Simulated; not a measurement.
## MgF2 (P4_2/mnm): Ca_Mg, q = −1

How does the lattice of MgF2 (P4_2/mnm) respond to Ca_Mg at charge −1, and which states lie at the filling edge? The model is a cell of 72 host atoms with 1 Mg taken out and 1 Ca put in.

Calculated with an electronic-structure code; plane-wave PAW DFT, PBEsol; relaxation and single points of a defect supercell at fixed charge in a uniform background.

## Step 1: Set-up

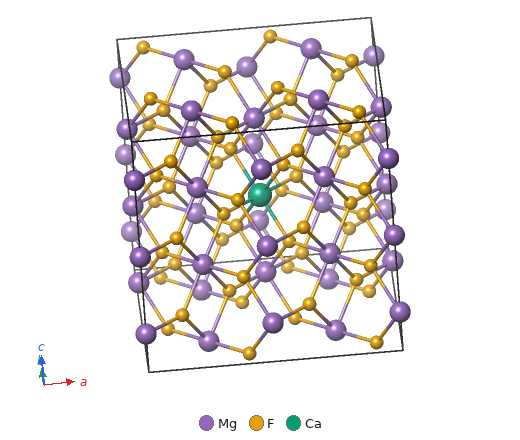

The starting structure, seen slightly off an axis (magnesium purple, fluorine orange, calcium teal). Some periodic images of atoms are drawn too.

The cell holds 72 atoms: 23 Mg, 48 F and 1 Ca. Cell: a = 9.279 Å, b = 9.279 Å, c = 9.191 Å, α = 90.0°, β = 90.0°, γ = 90.0°. It derives from MgF2 (space group P4_2/mnm). Nearest the centre at fractional (0.500, 0.500, 0.667): Ca68 at 0.00 Å, F15 at 1.99 Å, F71 at 1.99 Å, F28 at 2.00 Å, F54 at 2.00 Å, F34 at 2.00 Å, F48 at 2.00 Å, Mg62 at 3.06 Å. The cell carries charge −1.

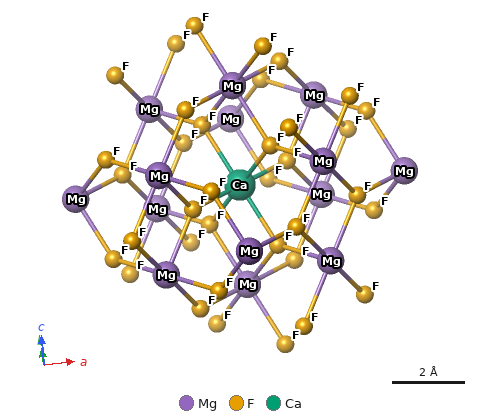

The atoms within 5 Å of the centre.

Coordinates:

```xyz
72
Lattice="9.2787 0.0000 0.0000 0.0000 9.2787 0.0000 0.0000 0.0000 9.1909" Properties=species:S:1:pos:R:3 pbc="T T T"
Mg    2.3197    2.3197    1.5318
Mg    0.0000    0.0000    0.0000
F     3.2315    3.2315    0.0000
F     3.7276    0.9118    1.5318
F     1.4079    1.4079    0.0000
F     0.9118    3.7276    1.5318
Mg    2.3197    2.3197    4.5955
Mg    0.0000    0.0000    3.0636
F     3.2315    3.2315    3.0636
F     3.7276    0.9118    4.5955
F     1.4079    1.4079    3.0636
F     0.9118    3.7276    4.5955
Mg    2.3197    2.3197    7.6591
Mg    0.0000    0.0000    6.1273
F     3.2315    3.2315    6.1273
F     3.7276    0.9118    7.6591
F     1.4079    1.4079    6.1273
F     0.9118    3.7276    7.6591
Mg    2.3197    6.9591    1.5318
Mg    0.0000    4.6394    0.0000
F     3.2315    7.8709    0.0000
F     3.7276    5.5512    1.5318
F     1.4079    6.0472    0.0000
F     0.9118    8.3669    1.5318
Mg    2.3197    6.9591    4.5955
Mg    0.0000    4.6394    3.0636
F     3.2315    7.8709    3.0636
F     3.7276    5.5512    4.5955
F     1.4079    6.0472    3.0636
F     0.9118    8.3669    4.5955
Mg    2.3197    6.9591    7.6591
Mg    0.0000    4.6394    6.1273
F     3.2315    7.8709    6.1273
F     3.7276    5.5512    7.6591
F     1.4079    6.0472    6.1273
F     0.9118    8.3669    7.6591
Mg    6.9591    2.3197    1.5318
Mg    4.6394    0.0000    0.0000
F     7.8709    3.2315    0.0000
F     8.3669    0.9118    1.5318
F     6.0472    1.4079    0.0000
F     5.5512    3.7276    1.5318
Mg    6.9591    2.3197    4.5955
Mg    4.6394    0.0000    3.0636
F     7.8709    3.2315    3.0636
F     8.3669    0.9118    4.5955
F     6.0472    1.4079    3.0636
F     5.5512    3.7276    4.5955
Mg    6.9591    2.3197    7.6591
Mg    4.6394    0.0000    6.1273
F     7.8709    3.2315    6.1273
F     8.3669    0.9118    7.6591
F     6.0472    1.4079    6.1273
F     5.5512    3.7276    7.6591
Mg    6.9591    6.9591    1.5318
Mg    4.6394    4.6394    0.0000
F     7.8709    7.8709    0.0000
F     8.3669    5.5512    1.5318
F     6.0472    6.0472    0.0000
F     5.5512    8.3669    1.5318
Mg    6.9591    6.9591    4.5955
Mg    4.6394    4.6394    3.0636
F     7.8709    7.8709    3.0636
F     8.3669    5.5512    4.5955
F     6.0472    6.0472    3.0636
F     5.5512    8.3669    4.5955
Mg    6.9591    6.9591    7.6591
Ca    4.6394    4.6394    6.1273
F     7.8709    7.8709    6.1273
F     8.3669    5.5512    7.6591
F     6.0472    6.0472    6.1273
F     5.5512    8.3669    7.6591
```

Screening for the image-charge correction: ε∞ = (2.03, 2.03, 2.06), ε0 = (5.73, 5.73, 4.84), from a response run on this crystal (DFPT, PBEsol) at that run's own cell.

The cell's shortest repeat is 9.2 Å.

Spin is on, and the cell's moment is fixed at 1 μB.

## Step 2: Relaxing the atoms, PBEsol

Each atom starts 0.05 Å or so off its site in a random direction: a symmetric start keeps its symmetry, and would miss off-centre moves and Jahn–Teller distortions. Forces are taken at one point at (¼, ¼, ¼). The cell holds 1 electron more than the neutral one, with a uniform background that keeps it neutral on the whole. The electron count is odd, so at least one spin is unpaired; this run locks the moment at 1 μB.

qm1_M1.relax/input.yaml reads:

```yaml
crystal:
  lattice:
    - [4.63936861, 0.0, 0.0]
    - [0.0, 4.63936861, 0.0]
    - [0.0, 0.0, 3.06364118]
  atoms:
    - { symbol: Mg, position: [0.5, 0.5, 0.5] }
    - { symbol: Mg, position: [0.0, 0.0, 0.0] }
    - { symbol: F, position: [0.69653738, 0.69653738, 0.0] }
    - { symbol: F, position: [0.80346262, 0.19653738, 0.5] }
    - { symbol: F, position: [0.30346262, 0.30346262, 0.0] }
    - { symbol: F, position: [0.19653738, 0.80346262, 0.5] }
  supercell: [2, 2, 3]
  defects: [{ substitution: { at: 67, symbol: Ca } }]
total_charge: -1
basis:
  ecutwfc: 420
  xc_grid: 2
hamiltonian:
  xc: pbesol
  pseudopotentials: { kind: paw, paw: { folder: soft_1 }, xc_functional: pbe }
kpoints:
  mp_grid: { grid: [1, 1, 1], shift: [0.25, 0.25, 0.25] }
magnetization:
  spin_polarized: true
  initial_magnetization: 1
  spin_locking: { lock_magnetization: hard }
scf:
  occupations: { method: fixed }
  max_iter: 60
output:
  forces: true
  charged_corrections: { epsilon: [2.03, 2.03, 2.06], static_epsilon: [5.73, 5.73, 4.84] }
relax:
  f_tol: 0.02
  max_steps: 80
  random_displacement: { amplitude: 0.05, seed: 7694 }
checkpoint:
  write: "../qm1_M1.relax.run"
  compress: false
  write_wavefunctions: true
  write_every: 100000
```

The run is started by

```console
$ dft run input.yaml --threads 4 --pin off --max-ram 7536MiB --backend cpu --events-out ev --progress --plain --runs-dir out
```

Numbers of over 12 decimals in the logs are rounded to 6 here.

The program printed:

```text
[... repeated set-up lines and file paths are left out, and long positions are rounded to six places ...]
Engine: dft, aarch64-unknown-linux-gnu
Pseudopotentials: kind: paw
Pseudopotential: Mg, paw, valence charge 10, recommended cutoff 420 eV (normal), soft_1/Mg.paw
Pseudopotential: F, paw, valence charge 7, recommended cutoff 420 eV (normal), soft_1/F.paw
Pseudopotential: Ca, paw, valence charge 10, recommended cutoff 420 eV (normal), soft_1/Ca.paw
Functional definition: PBEsol
  exchange = pbesol_x
  correlation = pbesol_c
Crystal: 72 atoms, lattice volume = 791.292 Å³
Basis set: ecut = 420 eV, 15483 PW (Γ), exchange–correlation on 128×128×128 points (8 copies of the dense FFT grid, shifted against one another)
Bands: 361, of which v1, the nominal top of the filled ones, is band 289 counted from 1 (288 counted from 0)
Symmetry: 1 space group operations
k-points: 1
Non-local potential: Mg, projectors of the file, l = 0: 3, l = 1: 2, l = 2: 1
Non-local potential: F, projectors of the file, l = 0: 2, l = 1: 2, l = 2: 1
Non-local potential: Ca, projectors of the file, l = 0: 3, l = 1: 2, l = 2: 2
PAW form: soft (Blöchl's): semilocal exchange-correlation on the pseudo side does not see the compensation charge
PAW frozen core: Mg, regenerated for the run's functional, and the local potential with it (the file was generated under x = pbe(κ = 0.804, μ = 0.219515), c = pbe(β = 0.066725))
PAW frozen core: F, regenerated for the run's functional, and the local potential with it (the file was generated under x = pbe(κ = 0.804, μ = 0.219515), c = pbe(β = 0.066725))
PAW frozen core: Ca, regenerated for the run's functional, and the local potential with it (the file was generated under x = pbe(κ = 0.804, μ = 0.219515), c = pbe(β = 0.066725))
PAW one-centre angular grid: Mg, 110 points (default); XC on 64 Gauss nodes
PAW one-centre angular grid: F, 110 points (default); XC on 64 Gauss nodes
PAW one-centre angular grid: Ca, 110 points (default); XC on 64 Gauss nodes
Initial density: superposition of atomic densities (chi_scale 0.1, normalization cell, long waves kept (reshape's long-wave potential 0.17 eV rms))
Starting moments: Σ|m| = 1 μB on 72 of 72 sites
Initial wavefunctions: pseudopotential atomic-orbital guess
Functional: x = pbesol(κ = 0.804, μ = 0.123457), c = pbesol(β = 0.046)
SCF iter   1: F=—  HF=-84332.532231 eV  |F-HF|=—  |Δ(HF+E_count)|=         —  Δρ=6.47e-2 (↑6.47e-2 ↓6.06e-2)  dr2=1.06e2  dr2_m=4.66e-1  M=1.000 μB ∫|m|=1.083 μB  β_m=0.30  ethr=3.10e-3  ⟨swp⟩=7.0  Hψ=2208  notcnv=0  defer=136
preconditioner: auto → Resta (q_TF=auto, 2.588 Å⁻¹)  ε∞=3.0  [insulator: Δε(μ)=0.198 eV  Ē_g=18.166 eV  n_scr=250 (ndim 8)  ℏωp=25.8 eV  f_vac=0.002  ε∞_Penn≈3.0]
spin=Collinear: Resta preconditioning applied to the charge; magnetization (m = ρ↑ − ρ↓) channel mixes plain (no charge-response kernel on spin).
SCF iter   2: F=—  HF=-84309.381696 eV  |F-HF|=—  |Δ(HF+E_count)|=    2.32e1  Δρ=3.36e-2 (↑3.20e-2 ↓3.36e-2)  dr2=2.75e1  dr2_m=4.62e-2  M=1.000 μB ∫|m|=1.007 μB  β_m=0.42  ethr=3.10e-3  ⟨swp⟩=5.0  Hψ=1330  notcnv=0  defer=140
SCF iter   3: F=—  HF=-84302.727459 eV  |F-HF|=—  |Δ(HF+E_count)|=    6.65e0  Δρ=1.45e-2 (↑1.37e-2 ↓1.45e-2)  dr2=6.77e0  dr2_m=2.54e-3  M=1.000 μB ∫|m|=1.008 μB  β_m=0.57  ethr=3.10e-3  ⟨swp⟩=2.0  Hψ=1316  notcnv=0  defer=139
SCF iter   4: F=—  HF=-84301.113522 eV  |F-HF|=—  |Δ(HF+E_count)|=    1.61e0  Δρ=3.76e-3 (↑3.76e-3 ↓3.65e-3)  dr2=4.68e-1  dr2_m=7.68e-4  M=1.000 μB ∫|m|=1.020 μB  β_m=0.62  ethr=1.17e-3  ⟨swp⟩=3.5  Hψ=1204  notcnv=0  defer=140
SCF iter   5: F=—  HF=-84301.036908 eV  |F-HF|=—  |Δ(HF+E_count)|=   7.66e-2  Δρ=1.53e-3 (↑1.53e-3 ↓1.53e-3)  dr2=5.76e-2  dr2_m=4.31e-4  M=1.000 μB ∫|m|=1.020 μB  β_m=0.68  ethr=8.10e-5  ⟨swp⟩=4.5  Hψ=1315  notcnv=0  defer=141
SCF iter   6: F=—  HF=-84301.047586 eV  |F-HF|=—  |Δ(HF+E_count)|=   1.07e-2  Δρ=5.65e-4 (↑5.65e-4 ↓5.40e-4)  dr2=7.29e-3  dr2_m=4.17e-5  M=1.000 μB ∫|m|=1.019 μB  β_m=0.74  ethr=9.98e-6  ⟨swp⟩=2.0  Hψ=1171  notcnv=0  defer=141
SCF iter   7: F=—  HF=-84301.053663 eV  |F-HF|=—  |Δ(HF+E_count)|=   6.08e-3  Δρ=2.49e-4 (↑2.48e-4 ↓2.49e-4)  dr2=1.15e-3  dr2_m=5.07e-7  M=1.000 μB ∫|m|=1.018 μB  β_m=0.73  ethr=1.26e-6  ⟨swp⟩=2.0  Hψ=1054  notcnv=0  defer=141
SCF iter   8: F=—  HF=-84301.054140 eV  |F-HF|=—  |Δ(HF+E_count)|=   4.77e-4  Δρ=4.88e-5 (↑4.88e-5 ↓4.65e-5)  dr2=5.48e-5  dr2_m=8.21e-8  M=1.000 μB ∫|m|=1.018 μB  β_m=0.86  ethr=1.99e-7  ⟨swp⟩=2.0  Hψ=1077  notcnv=0  defer=140
SCF iter   9: F=-84301.054220 eV  HF=-84301.054222 eV  |F-HF|=1.95e-6  |Δ(HF+E_count)|=   8.21e-5  Δρ=1.81e-5 (↑1.81e-5 ↓1.78e-5)  dr2=5.88e-6  dr2_m=1.24e-8  M=1.000 μB ∫|m|=1.018 μB  ethr=1.73e-9  ⟨swp⟩=5.0  Hψ=2052  notcnv=0
SCF 1 converged in 9 iterations: F = -84301.054220 eV  dr2 = 5.88e-6
  greatest PAW one-centre occupation: 1.000 electrons in one spin orbital (limit 2), on the Mg atom at site 7 (counted from 0), in its partial waves of l = 0
relax step   1: F+E_penalty+E_count = -84301.05421997 eV  Δ(F+E_penalty+E_count) = +0.000e0 eV  max|allowed force component| = 2.711e0 eV/Å  Δτ_max = 0.0000 Å  (9 SCF iters, dr2 threshold 1.00e-5 eV, accepted)
[... the SCF cycles and remarks between the steps are left out from here to the last step ...]
relax step   2: F+E_penalty+E_count = -84302.58649090 eV  Δ(F+E_penalty+E_count) = -1.532e0 eV  max|allowed force component| = 1.069e0 eV/Å  Δτ_max = 0.1189 Å  (5 SCF iters, dr2 threshold 1.00e-4 eV, accepted)
relax step   3: F+E_penalty+E_count = -84303.22685543 eV  Δ(F+E_penalty+E_count) = -6.404e-1 eV  max|allowed force component| = 7.934e-2 eV/Å  Δτ_max = 0.1162 Å  (6 SCF iters, dr2 threshold 7.15e-5 eV, accepted)
SCF iter   1: F=—  HF=-84303.232056 eV  |F-HF|=—  |Δ(HF+E_count)|=         —  Δρ=7.58e-4 (↑7.40e-4 ↓7.58e-4)  dr2=7.71e-3  dr2_m=8.64e-6  M=1.000 μB ∫|m|=1.017 μB  β_m=0.30  ethr=1.16e-5  ⟨swp⟩=5.0  Hψ=1502  notcnv=0  defer=141
SCF iter   2: F=—  HF=-84303.231328 eV  |F-HF|=—  |Δ(HF+E_count)|=   7.28e-4  Δρ=5.42e-4 (↑5.28e-4 ↓5.42e-4)  dr2=4.02e-3  dr2_m=4.13e-6  M=1.000 μB ∫|m|=1.017 μB  β_m=0.65  ethr=1.34e-6  ⟨swp⟩=1.0  Hψ=772  notcnv=0  defer=138
SCF iter   3: F=—  HF=-84303.230668 eV  |F-HF|=—  |Δ(HF+E_count)|=   6.60e-4  Δρ=3.73e-5 (↑3.70e-5 ↓3.73e-5)  dr2=2.37e-5  dr2_m=5.18e-8  M=1.000 μB ∫|m|=1.017 μB  β_m=0.72  ethr=6.96e-7  ⟨swp⟩=2.0  Hψ=1124  notcnv=0  defer=141
SCF iter   4: F=—  HF=-84303.232551 eV  |F-HF|=—  |Δ(HF+E_count)|=   1.88e-3  Δρ=1.92e-5 (↑1.91e-5 ↓1.92e-5)  dr2=6.00e-6  dr2_m=7.41e-9  M=1.000 μB ∫|m|=1.017 μB  β_m=0.73  ethr=4.10e-9  ⟨swp⟩=2.0  Hψ=1165  notcnv=0  defer=132
SCF iter   5: F=—  HF=-84303.232551 eV  |F-HF|=—  |Δ(HF+E_count)|=   7.54e-7  Δρ=5.23e-6 (↑5.23e-6 ↓5.16e-6)  dr2=6.63e-7  dr2_m=5.27e-10  M=1.000 μB ∫|m|=1.017 μB  β_m=0.75  ethr=1.04e-9  ⟨swp⟩=2.0  Hψ=981  notcnv=0  defer=132
SCF iter   6: F=-84303.232552 eV  HF=-84303.232552 eV  |F-HF|=2.73e-8  |Δ(HF+E_count)|=   9.98e-8  Δρ=1.13e-6 (↑1.13e-6 ↓1.12e-6)  dr2=5.10e-8  dr2_m=5.33e-11  M=1.000 μB ∫|m|=1.017 μB  ethr=1.73e-11  ⟨swp⟩=3.5  Hψ=1885  notcnv=0
SCF 4 converged in 6 iterations: F = -84303.232552 eV  dr2 = 5.10e-8
relax step   4: F+E_penalty+E_count = -84303.23255161 eV  Δ(F+E_penalty+E_count) = -5.696e-3 eV  max|allowed force component| = 7.609e-3 eV/Å  Δτ_max = 0.0114 Å  (6 SCF iters, accepted)
NSCF: frozen V_eff on 1 k-points
the band table was solved once a step of the walk had ended and its energy, with any forces and stress, was formed, with the checks that follow a solve (3025 applications of the Hamiltonian). They found nothing against the state; [...]
SCF converged after 6 iterations
Stability checked in part: among states of this total moment the steps that led to this state did not find it unstable. No probe was made; neither looks for a lower state of another moment (fixed_total_moment; see scf.lower_state_search)
Magnetization: 1.0000 μB (289.0000 up, 288.0000 down)
Absolute magnetization: 1.0193 μB (∫|ρ↑−ρ↓|, with the PAW one-centre terms)
Spin contamination: 0.0002 ħ² per cell (⟨S²⟩ above its minimum at these occupations)
Per-site moments (μB) at R_I (Å): [(0.00366729, 0.819763), (0.00365692, 0.815278), (0.00234586, 0.822524), [... 69 left out ...]
Free energy (F): -84303.232552 eV
Harris-Foulkes:  -84303.232552 eV  (|F-HF|=2.73e-8)
Internal energy: -84303.232552 eV  (E = F + TS)
E sigma→0 (E₀):  -84303.232552 eV
Fermi energy:    9.784513 (↑ 9.784513, ↓ 2.237404) eV
--- Per-component energies (eV) ---
  E_band       = -9612.643648
  E_kinetic    = 11455.982678
  E_local      = -65417.951999  (includes V_loc(G=0)·N_el)
  E_nonlocal   = 8787.290728
  E_hartree    = 22903.321414
  E_xc         = -4420.811785
  E_vxc        = -5705.120821  (∫ρ·V_xc dr)
  E_paw        = -17028.203468  (= ΣΔE_a)
  E_vpaw       = -4539.517852  (= ΣTr[D̂ρ^β])
  E_aug_tail   = 0.029331  (compensation charges beyond the density's cutoff)
  E_ewald      = -40586.399327
  E_core_change = 3.509876  (= ΣΔE_core)
  E_smearing   = -0.000000  (= −TS)
  E_closure    = 0.000000  (closes the sum)
  E_deformation_potential = -13.073784  (in the stress; not in F)
  Σ components = -84303.232552   (vs F -84303.232552, Δ=0.00e0)
--- Forces (eV/Å), atoms counted from 1 ---
  atom   1  Mg     0.00588438    -0.00086262    -0.00013769
  atom   2  Mg     0.00325309    -0.00028081     0.00568845
  [... 12 atoms left out ...]
  atom  15  F     -0.00029903     0.00105924     0.00003124
  [... 12 atoms left out ...]
  atom  28  F     -0.00000241    -0.00048921     0.00003103
  [... 5 atoms left out ...]
  atom  34  F      0.00041456    -0.00099875    -0.00196764
  atom  35  F      0.00097941    -0.00159353     0.00047809
  [... 12 atoms left out ...]
  atom  48  F      0.00016709     0.00097827    -0.00082423
  [... 5 atoms left out ...]
  atom  54  F      0.00180866    -0.00126272     0.00100551
  [... 1 atom left out ...]
  atom  56  Mg    -0.00337933     0.00185823     0.00026381
  [... 5 atoms left out ...]
  atom  62  Mg    -0.00083896     0.00185826    -0.00438314
  [... 5 atoms left out ...]
  atom  68  Ca    -0.00304233     0.00095101     0.00620081
  [... 2 atoms left out ...]
  atom  71  F     -0.00000015     0.00087899    -0.00145652
  [... 1 atom left out ...]
  max |Σ_I F_I| component: 9.48e-5 eV/Å
--- Charged-cell corrections in eV (Makov–Payne, q = -1.000 e, ε = [5.730, 5.730, 4.840]) ---
  F (periodic)     = -84303.232552  (uncorrected; the corrections below are reported, never added to it)
  E_corr1          = +0.406973  (monopole, q²α_M/2ε̄L, of the cell on which ε is isotropic)
  F Makov-Payne    = -84302.825579  (F + E_corr1; no measured alignment; for a localised charge, not one spread in a band: unchecked)
  no potential alignment in this run, which stands beside a crystal: run the host's input off dft write-host-input, and read the two finished runs by dft place-levels (neither reads a slab, a wire or a sheet, whose cell leaves a vacuum)
--- Band table (eV) ---
  k-point 0 ↑: bands = ["-68.1388", "-68.1374", "-68.0843", "-68.0830", [... 353 left out ...] "17.8168", "17.8295", "17.8519", "17.8562"]
  k-point 0 ↓: bands = ["-68.1344", "-68.1331", "-68.0806", "-68.0792", [... 353 left out ...] "17.8848", "17.8872", "17.9083", "17.9169"]
--- Relaxed structure (4 steps of the walk, 4 accepted, 0 SCFs on fresh bases) ---
  F+E_penalty+E_count = -84303.23255161 eV   max|allowed force component| = 7.609e-3 eV/Å
  atoms:
    - { symbol: Mg, position: [0.249999, 0.250677, 0.166757] }
    - { symbol: Mg, position: [-0.000549, 7.241639471300335e-5, 0.001219] }
    [... 12 atoms left out ...]
    - { symbol: F, position: [0.335811, 0.336369, 0.666760] }
    [... 12 atoms left out ...]
    - { symbol: F, position: [0.395376, 0.603981, 0.480511] }
    [... 5 atoms left out ...]
    - { symbol: F, position: [0.395443, 0.604009, 0.853062] }
    - { symbol: F, position: [0.154729, 0.649535, 0.666797] }
    [... 12 atoms left out ...]
    - { symbol: F, position: [0.603348, 0.395957, 0.480558] }
    [... 5 atoms left out ...]
    - { symbol: F, position: [0.603411, 0.396088, 0.852982] }
    [... 1 atom left out ...]
    - { symbol: Mg, position: [0.499502, 0.500038, 0.006025] }
    [... 5 atoms left out ...]
    - { symbol: Mg, position: [0.499438, 0.500016, 0.327576] }
    [... 5 atoms left out ...]
    - { symbol: Ca, position: [0.499503, 0.500140, 0.666733] }
    [... 2 atoms left out ...]
    - { symbol: F, position: [0.663275, 0.663767, 0.666865] }
    [... 1 atom left out ...]
```

Wall time 2.2 min (4 threads of Arm Neoverse V1, shared host); peak memory 3.2 GiB.

Relaxation path:

```tsv
step	energy less that of the first step (eV)	largest force component (eV/Å)
1	0.0000	2.7105
2	-1.5323	1.0695
3	-2.1726	0.0793
4	-2.1783	0.0076
```

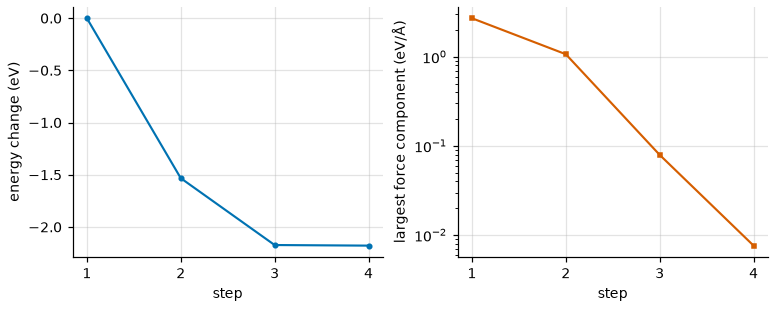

Energy and largest force along the relaxation.

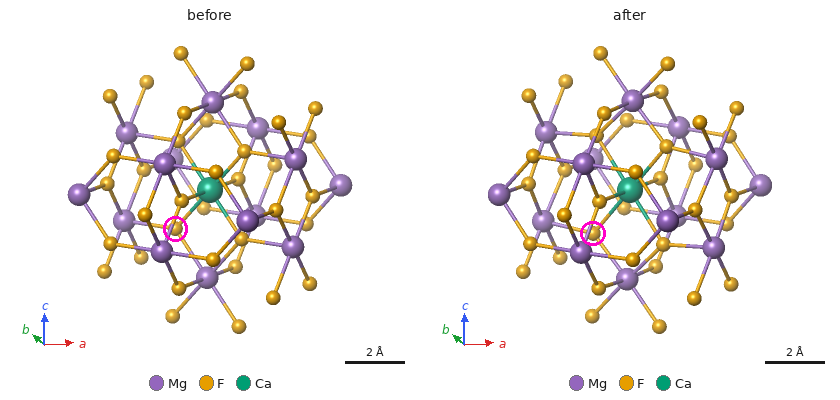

Before and after: the atoms that start within 5 Å of the centre. F28, which moves most, is ringed if it is among them.

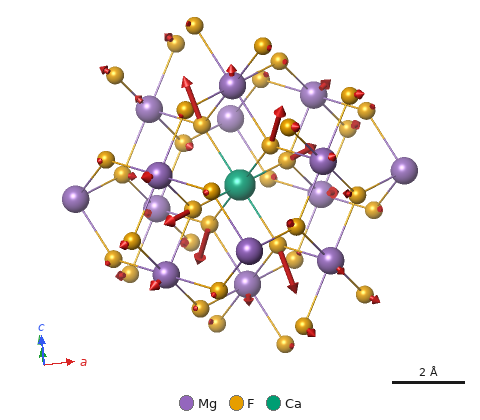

Displacements in the relaxation from the typed sites near the centre, exaggerated, the mean shift taken out; the longest in the cell stands for 0.20 Å.

The atoms that moved most (Å, from the sites as typed, ahead of the random displacement, the mean shift of all atoms taken out):

```tsv
atom	dx	dy	dz	length
F28	-0.054	0.053	-0.180	0.195
F34	-0.053	0.053	0.180	0.195
F48	0.052	-0.054	-0.180	0.195
F54	0.053	-0.053	0.179	0.194
F71	0.112	0.111	0.001	0.158
F15	-0.110	-0.111	0.000	0.156
Mg67	0.048	0.046	0.018	0.069
Mg61	0.047	0.047	-0.017	0.069
```

The largest force component ends at 0.0076 eV/Å, within the tolerance of 0.02 eV/Å. The energy fell by 2.18 eV, counted from the randomly displaced start.

Neighbours of Ca68 at the end:

```tsv
atom	distance (Å)
F71	2.148
F15	2.149
F48	2.189
F28	2.189
F54	2.189
F34	2.190
Mg62	3.117
Mg56	3.118
```

(Part 1 of 2 ends here.)

[Logs are printed without paths, hosts, clocks, repeated set-up lines and the standing remarks that a program may print on its own settings, such as how far it seeks lower states.]

[Hosts, paths, dates, database ids (printed as entryN), source tags and the programs' standing remarks are cut or masked in the printed files.]

[A defect's name tells the site on which it was built; relaxed atoms can leave that site.]

[For some hosts the program warned that the k-mesh of the response run may be too coarse for force constants and the static dielectric constant; such warnings are not shown here.]
